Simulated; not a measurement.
# NaAsH (quartet): PBE, BLYP, r2SCAN, B97M-V, PBE0, B3LYP over vertical spin and charge gaps, def2-QZVPP

How well do these functionals follow the top wave-function level for NaAsH (quartet) over vertical spin and charge gaps?

Method: def2-QZVPP, all electrons in the functionals; program: unnamed code, Gaussian basis.

To be run: PBE, BLYP, r2SCAN, B97M-V, PBE0, B3LYP, at charge 0, quartet; charge 0, doublet; charge 0, sextet; charge 1, triplet; charge 1, quintet.

10 further runs of the same task are left out: 10 set aside as unsound or not needed. Runs told in other sessions of the task aren't counted.

### 1 The geometry

The geometry is a PBE0/def2-TZVP stationary point (not a proven minimum). No spin-orbit coupling is included. The filled d shell of As may be among the frozen orbitals whatever the setting's name suggests.

3 atoms, charge 0, spin multiplicity 4.

Atoms are counted from 1 here; the program's logs count them from 0.

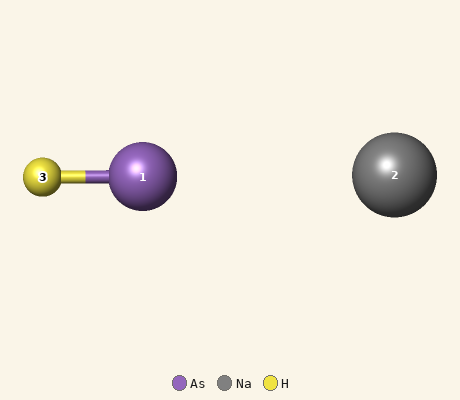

The structure; arsenic purple, sodium grey, hydrogen yellow; atoms are numbered from 1 in the order of the file.

No dispersion term is added; B97M-V holds VV10 nonlocal correlation. B3LYP takes the VWN-RPA correlation.

The geometry shown and the zero of energy belong to the point charge 0, quartet. The yardstick, RCCSD(T), and other wave-function levels (R restricted, U unrestricted, valence and pair active spaces) come from earlier runs.

### 2 PBE, charge 0, quartet

Contents of in.yaml:

```yaml
crystal:
  periodic: [false, false, false]
  atoms:
    - {symbol: As, position_ang: [0.000000, 0.000000, 0.777033]}
    - {symbol: Na, position_ang: [0.000000, 0.000000, -3.091467]}
    - {symbol: H, position_ang: [0.000000, 0.000000, 2.314433]}
basis:
  gaussian: {orbitals: "def2-QZVPP.json"}
magnetization: {spin_polarized: true, initial_magnetization: 3}
hamiltonian: {xc: {name: PBE}}
output: {orbitals: {seedname: orbitals}}
```

On the command line:

```sh
dft run in.yaml --threads 1 --pin off --events-out ev --progress --plain --max-ram 2393MiB
```

Output, shortened:

```text
Functional definition: PBE
  name "PBE"
  cite "Perdew, Burke & Ernzerhof, Phys. Rev. Lett. 77, 3865 (1996) doi:10.1103/PhysRevLett.77.3865"
  parent pbe
[...]
896 factors; their error is unknown
[...]
mean field -65261.05943872 eV, -2398.2996988382 hartree, gradient 3.6e-5 eV, S^2 3.753899; 0 other end points of the search recorded, 0 dependent functions left out
reference -65261.05949767 eV, -2398.2997010045 hartree; 24, 21 occupied and 153, 156 virtual orbitals, 896 factors
Total energy: -65261.05949767 eV, -2398.2997010045 hartree
```

Wall time 11 s (1 thread of Arm Neoverse N1, shared host).

From the report: ⟨S²⟩ of the determinant 3.754 (pure quartet: 3.75).

### 3 PBE, charge 0, doublet

Changes to in.yaml since step 2:

```diff
@@ -8,3 +8,3 @@
   gaussian: {orbitals: "def2-QZVPP.json"}
-magnetization: {spin_polarized: true, initial_magnetization: 3}
+magnetization: {spin_polarized: true, initial_magnetization: 1}
 hamiltonian: {xc: {name: PBE}}
```

Launched as before.

Output, shortened:

```text
Functional definition: PBE
  name "PBE"
  cite "Perdew, Burke & Ernzerhof, Phys. Rev. Lett. 77, 3865 (1996) doi:10.1103/PhysRevLett.77.3865"
  parent pbe
[...]
896 factors; their error is unknown
[...]
mean field -65261.23826100 eV, -2398.3062704357 hartree, gradient 1.9e-5 eV, S^2 1.411897; 20 other end points of the search recorded, 0 dependent functions left out
reference -65261.23831389 eV, -2398.3062723794 hartree; 23, 22 occupied and 154, 155 virtual orbitals, 896 factors
Total energy: -65261.23831389 eV, -2398.3062723794 hartree
```

It took 98 s on 1 thread of Arm Neoverse N1, shared host; peak memory 0.39 GiB.

From the report: ⟨S²⟩ of the determinant 1.412 (pure doublet: 0.75). The determinant of PBE (⟨S²⟩ 1.41) is far from a pure spin state, so its energy mixes those of several spin states; that is harmless only where they are near-degenerate.

From charge 0, quartet: -0.179 eV.

### 4 PBE, charge 0, sextet

Changes to in.yaml since step 3:

```diff
@@ -8,3 +8,3 @@
   gaussian: {orbitals: "def2-QZVPP.json"}
-magnetization: {spin_polarized: true, initial_magnetization: 1}
+magnetization: {spin_polarized: true, initial_magnetization: 5}
 hamiltonian: {xc: {name: PBE}}
```

The command is unchanged.

Output, shortened:

```text
Functional definition: PBE
  name "PBE"
  cite "Perdew, Burke & Ernzerhof, Phys. Rev. Lett. 77, 3865 (1996) doi:10.1103/PhysRevLett.77.3865"
  parent pbe
[...]
896 factors; their error is unknown
[...]
mean field -65254.66097920 eV, -2398.0645597878 hartree, gradient 1.8e-5 eV, S^2 8.751479; 3 other end points of the search recorded, 0 dependent functions left out
reference -65254.66103703 eV, -2398.0645619129 hartree; 25, 20 occupied and 152, 157 virtual orbitals, 896 factors
Total energy: -65254.66103703 eV, -2398.0645619129 hartree
```

Wall time 21 s (1 thread of Arm Neoverse N1, shared host); peak memory 0.35 GiB.

From the report: ⟨S²⟩ of the determinant 8.751 (pure sextet: 8.75).

From charge 0, quartet: +6.398 eV.

### 5 PBE, charge 1, triplet

Changes to in.yaml since step 4:

```diff
@@ -8,3 +8,4 @@
   gaussian: {orbitals: "def2-QZVPP.json"}
-magnetization: {spin_polarized: true, initial_magnetization: 5}
+total_charge: 1
+magnetization: {spin_polarized: true, initial_magnetization: 2}
 hamiltonian: {xc: {name: PBE}}
```

Launched as before.

Output, shortened:

```text
Functional definition: PBE
  name "PBE"
  cite "Perdew, Burke & Ernzerhof, Phys. Rev. Lett. 77, 3865 (1996) doi:10.1103/PhysRevLett.77.3865"
  parent pbe
[...]
896 factors; their error is unknown
[...]
mean field -65255.86193319 eV, -2398.1086940330 hartree, gradient 1.3e-5 eV, S^2 2.005096; 0 other end points of the search recorded, 0 dependent functions left out
reference -65255.86198037 eV, -2398.1086957666 hartree; 23, 21 occupied and 154, 156 virtual orbitals, 896 factors
Total energy: -65255.86198037 eV, -2398.1086957666 hartree
```

Wall time 9 s (1 thread of Arm Neoverse N1, shared host).

From the report: ⟨S²⟩ of the determinant 2.005 (pure triplet: 2.00).

From charge 0, quartet: +5.198 eV.

### 6 PBE, charge 1, quintet

Changes to in.yaml since step 5:

```diff
@@ -9,3 +9,3 @@
 total_charge: 1
-magnetization: {spin_polarized: true, initial_magnetization: 2}
+magnetization: {spin_polarized: true, initial_magnetization: 4}
 hamiltonian: {xc: {name: PBE}}
```

Same command.

Output, shortened:

```text
Functional definition: PBE
  name "PBE"
  cite "Perdew, Burke & Ernzerhof, Phys. Rev. Lett. 77, 3865 (1996) doi:10.1103/PhysRevLett.77.3865"
  parent pbe
[...]
896 factors; their error is unknown
[...]
mean field -65250.61812694 eV, -2397.9159877076 hartree, gradient 1.4e-5 eV, S^2 6.001767; 0 other end points of the search recorded, 0 dependent functions left out
reference -65250.61819991 eV, -2397.9159903891 hartree; 24, 20 occupied and 153, 157 virtual orbitals, 896 factors
Total energy: -65250.61819991 eV, -2397.9159903891 hartree
```

Wall time 11 s (1 thread of Arm Neoverse N1, shared host).

From the report: ⟨S²⟩ of the determinant 6.002 (pure quintet: 6.00).

From charge 0, quartet: +10.441 eV.

### 7 BLYP, charge 0, quartet

Changes to in.yaml since step 6:

```diff
@@ -8,5 +8,3 @@
   gaussian: {orbitals: "def2-QZVPP.json"}
-total_charge: 1
-magnetization: {spin_polarized: true, initial_magnetization: 4}
-hamiltonian: {xc: {name: PBE}}
-output: {orbitals: {seedname: orbitals}}
+magnetization: {spin_polarized: true, initial_magnetization: 3}
+hamiltonian: {xc: {name: BLYP}}
```

Launched as before.

Output, shortened:

```text
Functional definition: BLYP
  name "BLYP"
  cite "Becke, Phys. Rev. A 38, 3098 (1988) doi:10.1103/PhysRevA.38.3098"
  cite "Lee, Yang & Parr, Phys. Rev. B 37, 785 (1988) doi:10.1103/PhysRevB.37.785"
[...]
896 factors; their error is unknown
[...]
mean field -65274.81040011 eV, -2398.8050373483 hartree, gradient 3.1e-5 eV, S^2 3.752527; 0 other end points of the search recorded, 0 dependent functions left out
reference -65274.81072200 eV, -2398.8050491776 hartree; 24, 21 occupied and 153, 156 virtual orbitals, 896 factors
Total energy: -65274.81072200 eV, -2398.8050491776 hartree
```

It took 11 s on 1 thread of Arm Neoverse N1, shared host.

From the report: ⟨S²⟩ of the determinant 3.753 (pure quartet: 3.75).

### 8 BLYP, charge 0, doublet

Changes to in.yaml since step 7:

```diff
@@ -8,3 +8,3 @@
   gaussian: {orbitals: "def2-QZVPP.json"}
-magnetization: {spin_polarized: true, initial_magnetization: 3}
+magnetization: {spin_polarized: true, initial_magnetization: 1}
 hamiltonian: {xc: {name: BLYP}}
```

Same command.

Output, shortened:

```text
Functional definition: BLYP
  name "BLYP"
  cite "Becke, Phys. Rev. A 38, 3098 (1988) doi:10.1103/PhysRevA.38.3098"
  cite "Lee, Yang & Parr, Phys. Rev. B 37, 785 (1988) doi:10.1103/PhysRevB.37.785"
[...]
896 factors; their error is unknown
[...]
mean field -65275.05467538 eV, -2398.8140142992 hartree, gradient 1.8e-5 eV, S^2 1.404110; 19 other end points of the search recorded, 0 dependent functions left out
reference -65275.05498643 eV, -2398.8140257298 hartree; 23, 22 occupied and 154, 155 virtual orbitals, 896 factors
Total energy: -65275.05498643 eV, -2398.8140257298 hartree
```

It took 1.8 min on 1 thread of Arm Neoverse N1, shared host; peak memory 0.38 GiB.

From the report: ⟨S²⟩ of the determinant 1.404 (pure doublet: 0.75). The determinant of BLYP (⟨S²⟩ 1.40) is far from a pure spin state, so its energy mixes those of several spin states; that is harmless only where they are near-degenerate.

From charge 0, quartet: -0.244 eV.

### 9 BLYP, charge 0, sextet

Changes to in.yaml since step 8:

```diff
@@ -8,3 +8,3 @@
   gaussian: {orbitals: "def2-QZVPP.json"}
-magnetization: {spin_polarized: true, initial_magnetization: 1}
+magnetization: {spin_polarized: true, initial_magnetization: 5}
 hamiltonian: {xc: {name: BLYP}}
```

Same command.

Output, shortened:

```text
Functional definition: BLYP
  name "BLYP"
  cite "Becke, Phys. Rev. A 38, 3098 (1988) doi:10.1103/PhysRevA.38.3098"
  cite "Lee, Yang & Parr, Phys. Rev. B 37, 785 (1988) doi:10.1103/PhysRevB.37.785"
[...]
896 factors; their error is unknown
[...]
mean field -65268.15723788 eV, -2398.5605381463 hartree, gradient 1.3e-5 eV, S^2 8.751287; 0 other end points of the search recorded, 0 dependent functions left out
reference -65268.15756554 eV, -2398.5605501874 hartree; 25, 20 occupied and 152, 157 virtual orbitals, 896 factors
Total energy: -65268.15756554 eV, -2398.5605501874 hartree
```

Wall time 13 s (1 thread of Arm Neoverse N1, shared host); peak memory 0.34 GiB.

From the report: ⟨S²⟩ of the determinant 8.751 (pure sextet: 8.75).

From charge 0, quartet: +6.653 eV.

### 10 BLYP, charge 1, triplet

Changes to in.yaml since step 9:

```diff
@@ -8,3 +8,4 @@
   gaussian: {orbitals: "def2-QZVPP.json"}
-magnetization: {spin_polarized: true, initial_magnetization: 5}
+total_charge: 1
+magnetization: {spin_polarized: true, initial_magnetization: 2}
 hamiltonian: {xc: {name: BLYP}}
```

Launched as before.

Output, shortened:

```text
Functional definition: BLYP
  name "BLYP"
  cite "Becke, Phys. Rev. A 38, 3098 (1988) doi:10.1103/PhysRevA.38.3098"
  cite "Lee, Yang & Parr, Phys. Rev. B 37, 785 (1988) doi:10.1103/PhysRevB.37.785"
[...]
896 factors; their error is unknown
[...]
mean field -65269.64501249 eV, -2398.6152128546 hartree, gradient 7.8e-6 eV, S^2 2.003474; 0 other end points of the search recorded, 0 dependent functions left out
reference -65269.64531611 eV, -2398.6152240124 hartree; 23, 21 occupied and 154, 156 virtual orbitals, 896 factors
Total energy: -65269.64531611 eV, -2398.6152240124 hartree
```

It took 11 s on 1 thread of Arm Neoverse N1, shared host.

From the report: ⟨S²⟩ of the determinant 2.003 (pure triplet: 2.00).

From charge 0, quartet: +5.165 eV.

### 11 BLYP, charge 1, quintet

Changes to in.yaml since step 10:

```diff
@@ -9,3 +9,3 @@
 total_charge: 1
-magnetization: {spin_polarized: true, initial_magnetization: 2}
+magnetization: {spin_polarized: true, initial_magnetization: 4}
 hamiltonian: {xc: {name: BLYP}}
```

Same command.

Output, shortened:

```text
Functional definition: BLYP
  name "BLYP"
  cite "Becke, Phys. Rev. A 38, 3098 (1988) doi:10.1103/PhysRevA.38.3098"
  cite "Lee, Yang & Parr, Phys. Rev. B 37, 785 (1988) doi:10.1103/PhysRevB.37.785"
[...]
896 factors; their error is unknown
[...]
mean field -65264.25265613 eV, -2398.4170474134 hartree, gradient 2.5e-5 eV, S^2 6.001493; 0 other end points of the search recorded, 0 dependent functions left out
reference -65264.25302635 eV, -2398.4170610189 hartree; 24, 20 occupied and 153, 157 virtual orbitals, 896 factors
Total energy: -65264.25302635 eV, -2398.4170610189 hartree
```

Run time: 10 s. Hardware: 1 thread of Arm Neoverse N1, shared host.

From the report: ⟨S²⟩ of the determinant 6.001 (pure quintet: 6.00).

From charge 0, quartet: +10.558 eV.

### 12 r2SCAN, charge 0, quartet

Changes to in.yaml since step 11:

```diff
@@ -8,4 +8,3 @@
   gaussian: {orbitals: "def2-QZVPP.json"}
-total_charge: 1
-magnetization: {spin_polarized: true, initial_magnetization: 4}
-hamiltonian: {xc: {name: BLYP}}
+magnetization: {spin_polarized: true, initial_magnetization: 3}
+hamiltonian: {xc: {name: r2SCAN}}
```

The command is unchanged.

Output, shortened:

```text
Functional definition: r2SCAN
  name "r2SCAN"
  cite "Furness, Kaplan, Ning, Perdew & Sun, J. Phys. Chem. Lett. 11, 8208 (2020) doi:10.1021/acs.jpclett.0c02405"
  cite "Furness, Kaplan, Ning, Perdew & Sun, J. Phys. Chem. Lett. 11, 9248 (2020) doi:10.1021/acs.jpclett.0c03077"
  parent r2scan
[...]
896 factors; their error is unknown
[...]
mean field -65272.26097600 eV, -2398.7113477403 hartree, gradient 8.2e-5 eV, S^2 3.758086; 0 other end points of the search recorded, 0 dependent functions left out
reference -65272.26100869 eV, -2398.7113489419 hartree; 24, 21 occupied and 153, 156 virtual orbitals, 896 factors
Total energy: -65272.26100869 eV, -2398.7113489419 hartree
```

Run time: 20 s. Hardware: 1 thread of Arm Neoverse N1, shared host; peak memory 0.26 GiB.

From the report: ⟨S²⟩ of the determinant 3.758 (pure quartet: 3.75).

### 13 r2SCAN, charge 0, doublet

Changes to in.yaml since step 12:

```diff
@@ -8,3 +8,3 @@
   gaussian: {orbitals: "def2-QZVPP.json"}
-magnetization: {spin_polarized: true, initial_magnetization: 3}
+magnetization: {spin_polarized: true, initial_magnetization: 1}
 hamiltonian: {xc: {name: r2SCAN}}
```

The command is unchanged.

Output, shortened:

```text
Functional definition: r2SCAN
  name "r2SCAN"
  cite "Furness, Kaplan, Ning, Perdew & Sun, J. Phys. Chem. Lett. 11, 8208 (2020) doi:10.1021/acs.jpclett.0c02405"
  cite "Furness, Kaplan, Ning, Perdew & Sun, J. Phys. Chem. Lett. 11, 9248 (2020) doi:10.1021/acs.jpclett.0c03077"
  parent r2scan
[...]
896 factors; their error is unknown
[...]
mean field -65272.37211592 eV, -2398.7154320573 hartree, gradient 2.6e-5 eV, S^2 1.419153; 17 other end points of the search recorded, 0 dependent functions left out
reference -65272.37215112 eV, -2398.7154333506 hartree; 23, 22 occupied and 154, 155 virtual orbitals, 896 factors
Total energy: -65272.37215112 eV, -2398.7154333506 hartree
```

It took 2.7 min on 1 thread of Arm Neoverse N1, shared host; peak memory 0.43 GiB.

From the report: ⟨S²⟩ of the determinant 1.419 (pure doublet: 0.75). The determinant of r2SCAN (⟨S²⟩ 1.42) is far from a pure spin state, so its energy mixes those of several spin states; that is harmless only where they are near-degenerate.

From charge 0, quartet: -0.111 eV.

### 14 r2SCAN, charge 0, sextet

Changes to in.yaml since step 13:

```diff
@@ -8,3 +8,3 @@
   gaussian: {orbitals: "def2-QZVPP.json"}
-magnetization: {spin_polarized: true, initial_magnetization: 1}
+magnetization: {spin_polarized: true, initial_magnetization: 5}
 hamiltonian: {xc: {name: r2SCAN}}
```

Same command.

Output, shortened:

```text
Functional definition: r2SCAN
  name "r2SCAN"
  cite "Furness, Kaplan, Ning, Perdew & Sun, J. Phys. Chem. Lett. 11, 8208 (2020) doi:10.1021/acs.jpclett.0c02405"
  cite "Furness, Kaplan, Ning, Perdew & Sun, J. Phys. Chem. Lett. 11, 9248 (2020) doi:10.1021/acs.jpclett.0c03077"
  parent r2scan
[...]
896 factors; their error is unknown
[...]
mean field -65265.90001525 eV, -2398.4775867444 hartree, gradient 3.5e-5 eV, S^2 8.752669; 4 other end points of the search recorded, 0 dependent functions left out
reference -65265.90005262 eV, -2398.4775881177 hartree; 25, 20 occupied and 152, 157 virtual orbitals, 896 factors
Total energy: -65265.90005262 eV, -2398.4775881177 hartree
```

Wall time 42 s (1 thread of Arm Neoverse N1, shared host); peak memory 0.4 GiB.

From the report: ⟨S²⟩ of the determinant 8.753 (pure sextet: 8.75).

From charge 0, quartet: +6.361 eV.

### 15 r2SCAN, charge 1, triplet

Changes to in.yaml since step 14:

```diff
@@ -8,3 +8,4 @@
   gaussian: {orbitals: "def2-QZVPP.json"}
-magnetization: {spin_polarized: true, initial_magnetization: 5}
+total_charge: 1
+magnetization: {spin_polarized: true, initial_magnetization: 2}
 hamiltonian: {xc: {name: r2SCAN}}
```

The command is unchanged.

Output, shortened:

```text
Functional definition: r2SCAN
  name "r2SCAN"
  cite "Furness, Kaplan, Ning, Perdew & Sun, J. Phys. Chem. Lett. 11, 8208 (2020) doi:10.1021/acs.jpclett.0c02405"
  cite "Furness, Kaplan, Ning, Perdew & Sun, J. Phys. Chem. Lett. 11, 9248 (2020) doi:10.1021/acs.jpclett.0c03077"
  parent r2scan
[...]
896 factors; their error is unknown
[...]
mean field -65267.26464232 eV, -2398.5277358645 hartree, gradient 5.9e-5 eV, S^2 2.009935; 0 other end points of the search recorded, 0 dependent functions left out
reference -65267.26465890 eV, -2398.5277364735 hartree; 23, 21 occupied and 154, 156 virtual orbitals, 896 factors
Total energy: -65267.26465890 eV, -2398.5277364735 hartree
```

It took 18 s on 1 thread of Arm Neoverse N1, shared host; peak memory 0.26 GiB.

From the report: ⟨S²⟩ of the determinant 2.010 (pure triplet: 2.00).

From charge 0, quartet: +4.996 eV.

### 16 r2SCAN, charge 1, quintet

Changes to in.yaml since step 15:

```diff
@@ -9,3 +9,3 @@
 total_charge: 1
-magnetization: {spin_polarized: true, initial_magnetization: 2}
+magnetization: {spin_polarized: true, initial_magnetization: 4}
 hamiltonian: {xc: {name: r2SCAN}}
```

Launched as before.

Output, shortened:

```text
Functional definition: r2SCAN
  name "r2SCAN"
  cite "Furness, Kaplan, Ning, Perdew & Sun, J. Phys. Chem. Lett. 11, 8208 (2020) doi:10.1021/acs.jpclett.0c02405"
  cite "Furness, Kaplan, Ning, Perdew & Sun, J. Phys. Chem. Lett. 11, 9248 (2020) doi:10.1021/acs.jpclett.0c03077"
  parent r2scan
[...]
896 factors; their error is unknown
[...]
mean field -65261.87092679 eV, -2398.3295204746 hartree, gradient 7.2e-5 eV, S^2 6.003417; 0 other end points of the search recorded, 0 dependent functions left out
reference -65261.87095397 eV, -2398.3295214736 hartree; 24, 20 occupied and 153, 157 virtual orbitals, 896 factors
Total energy: -65261.87095397 eV, -2398.3295214736 hartree
```

It took 21 s on 1 thread of Arm Neoverse N1, shared host; peak memory 0.26 GiB.

From the report: ⟨S²⟩ of the determinant 6.003 (pure quintet: 6.00).

From charge 0, quartet: +10.390 eV.

### 17 B97M-V, charge 0, quartet

Changes to in.yaml since step 16:

```diff
@@ -8,4 +8,3 @@
   gaussian: {orbitals: "def2-QZVPP.json"}
-total_charge: 1
-magnetization: {spin_polarized: true, initial_magnetization: 4}
-hamiltonian: {xc: {name: r2SCAN}}
+magnetization: {spin_polarized: true, initial_magnetization: 3}
+hamiltonian: {xc: {name: B97M-V}}
```

The command is unchanged.

Output, shortened:

```text
Functional definition: B97M-V
  name "B97M-V"
  cite "Mardirossian & Head-Gordon, J. Chem. Phys. 142, 074111 (2015) doi:10.1063/1.4907719"
  cite "Becke, J. Chem. Phys. 107, 8554 (1997) doi:10.1063/1.475007"
  cite "Vydrov & Van Voorhis, J. Chem. Phys. 133, 244103 (2010) doi:10.1063/1.3521275"
  # Of w^i u^j: cxij and so on, Table III.
[...]
  gx(w, u) = cx00 + cx01*u + cx02*u^2 + (cx10 + cx11*u)*w
[...]
  gos(w, u) = cos00 + cos01*u + cos03*u^3 + cos10*w + cos32*w^3*u^2
[...]
      + integral(e_c_pw_mod_opposite_spin*gos(b97_w_opposite, b97_u_opposite)) + vv10(b, c)
896 factors; their error is unknown
[...]
mean field -65260.93354054 eV, -2398.2950721655 hartree, gradient 3.6e-5 eV, S^2 3.756350; 0 other end points of the search recorded, 0 dependent functions left out
reference -65260.93362822 eV, -2398.2950753874 hartree; 24, 21 occupied and 153, 156 virtual orbitals, 896 factors
Total energy: -65260.93362822 eV, -2398.2950753874 hartree
```

Wall time 40 s (1 thread of Arm Neoverse N1, shared host); peak memory 0.4 GiB.

From the report: ⟨S²⟩ of the determinant 3.756 (pure quartet: 3.75).

### 18 B97M-V, charge 0, doublet

Changes to in.yaml since step 17:

```diff
@@ -8,3 +8,3 @@
   gaussian: {orbitals: "def2-QZVPP.json"}
-magnetization: {spin_polarized: true, initial_magnetization: 3}
+magnetization: {spin_polarized: true, initial_magnetization: 1}
 hamiltonian: {xc: {name: B97M-V}}
```

Same command.

Output, shortened:

```text
Functional definition: B97M-V
  name "B97M-V"
  cite "Mardirossian & Head-Gordon, J. Chem. Phys. 142, 074111 (2015) doi:10.1063/1.4907719"
  cite "Becke, J. Chem. Phys. 107, 8554 (1997) doi:10.1063/1.475007"
  cite "Vydrov & Van Voorhis, J. Chem. Phys. 133, 244103 (2010) doi:10.1063/1.3521275"
  # Of w^i u^j: cxij and so on, Table III.
[...]
  gx(w, u) = cx00 + cx01*u + cx02*u^2 + (cx10 + cx11*u)*w
[...]
  gos(w, u) = cos00 + cos01*u + cos03*u^3 + cos10*w + cos32*w^3*u^2
[...]
      + integral(e_c_pw_mod_opposite_spin*gos(b97_w_opposite, b97_u_opposite)) + vv10(b, c)
896 factors; their error is unknown
[...]
mean field -65261.09512587 eV, -2398.3010103166 hartree, gradient 2.0e-5 eV, S^2 1.417963; 14 other end points of the search recorded, 0 dependent functions left out
reference -65261.09520634 eV, -2398.3010132741 hartree; 23, 22 occupied and 154, 155 virtual orbitals, 896 factors
Total energy: -65261.09520634 eV, -2398.3010132741 hartree
```

It took 5.4 min on 1 thread of Arm Neoverse N1, shared host; peak memory 0.55 GiB.

From the report: ⟨S²⟩ of the determinant 1.418 (pure doublet: 0.75). The determinant of B97M-V (⟨S²⟩ 1.42) is far from a pure spin state, so its energy mixes those of several spin states; that is harmless only where they are near-degenerate.

From charge 0, quartet: -0.162 eV.

(Part 1 of 2 ends here.)
